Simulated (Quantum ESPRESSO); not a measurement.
# Infrared spectrum of CdS from first principles

Hawleyite (CdS, space group F4̄3m, No. 216), with a = 5.749 Å. Zone-centre modes computed with LDA in Quantum ESPRESSO (a plane-wave cutoff of 680 eV and 8 × 8 × 8 k-points), at the computed lattice constants. Each line is drawn with a width of 12 cm⁻¹, chosen for the plot; the lines are those of transverse modes, and the longitudinal ones of polar modes lie higher.

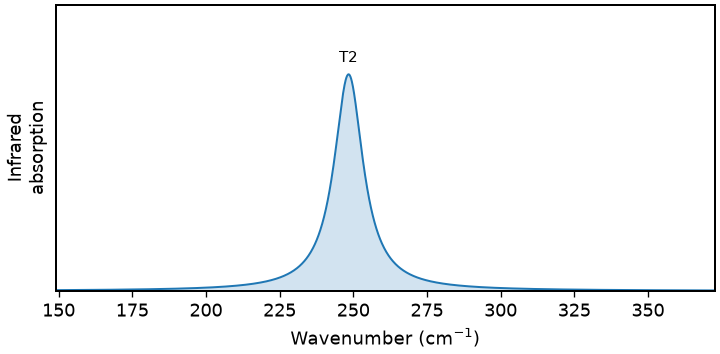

With two atoms in the primitive cell there are 3 optical modes. The two transverse ones lie at 248.4 cm⁻¹; the longitudinal one is lifted by its electric field.

Wall times in the study that this comes from, which may hold more runs than are used here (LDA, CdS, 2 atoms, k-mesh 8×8×8, cutoff 50 Ry), on shared hosts:

| program | run | hardware | wall time |
| --- | --- | --- | --- |
| Quantum ESPRESSO's pw.x | SCF | 4 MPI ranks of Intel Xeon Gold 6455B (Sapphire Rapids) | 5.7 s |
| Quantum ESPRESSO's ph.x | phonons by linear response | 4 MPI ranks of Intel Xeon Gold 6455B (Sapphire Rapids) | 64 s |
| Quantum ESPRESSO's dynmat.x | zone-centre modes, IR and Raman | 1 thread of Intel Xeon Gold 6455B (Sapphire Rapids) | 0.77 s |

Each time is that of one step. Some steps read the files of earlier runs, which need not all be listed here.

[This study's Quantum ESPRESSO runs used version 7.5.]
